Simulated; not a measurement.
SrCd

```xyz
2
Lattice="0.0000 3.7988 0.0000 0.0000 0.0000 3.9030 3.7988 0.0000 0.0000" Properties=species:S:1:pos:R:3 pbc="T T T"
Sr    1.8235    1.8994    1.9515
Cd    0.0592    0.0000    0.0000
```

Space group Pmm2; changed on purpose from its base cell (mode 4 frozen in at -0.078 Å, equal normal strain along x and y -0.0267); not relaxed (largest force 0.4 eV/Å); computed pressure about 2 GPa in this cell.

Theory: DFT LDA, scalar-relativistic, plane waves, PAW.

> What will maps of the valence pseudo-density and electron localisation function show?

Sr–Cd (3.24 Å): ρ at the midpoint is about 0.12 e/Å³; the ELF is about 0.15 at the midpoint: no shared electron pair shows on this line.
Sr–Cd (3.40 Å): ρ at the midpoint is about 0.1 e/Å³; the ELF is about 0.15 at the midpoint: no localised pair shows between them.

> Does the calculation give a band gap?

It is metallic or semimetallic at this level of theory: no gap opens.

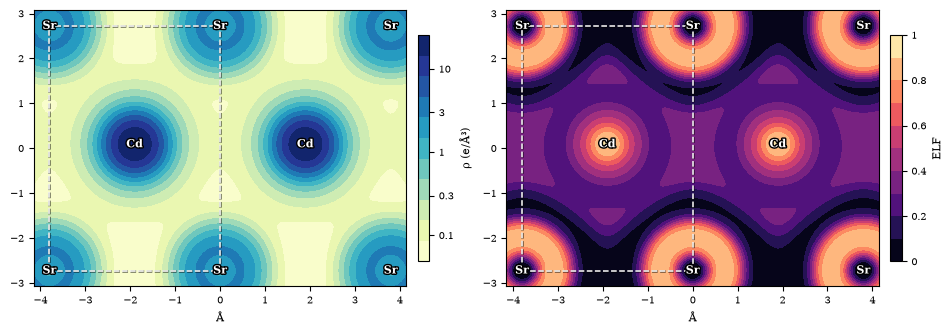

Computed valence pseudo-density and electron localisation function on the (011̄) plane of the conventional cell, in this order. 

The density is the valence pseudo-density of a PAW calculation; it isn't the true density close to the nuclei.

Run time: the LDA single point behind this (2 atoms in its input) took 11 s of wall time on one thread of AMD EPYC 9R45 (Zen 5), with a peak memory of 0.61 GiB. The command was `dft run input.yaml --threads 1 --pin off --max-ram 2048MiB --backend cpu --events-out ev --progress --plain --runs-dir out`. The host was shared, and the program was a development build.
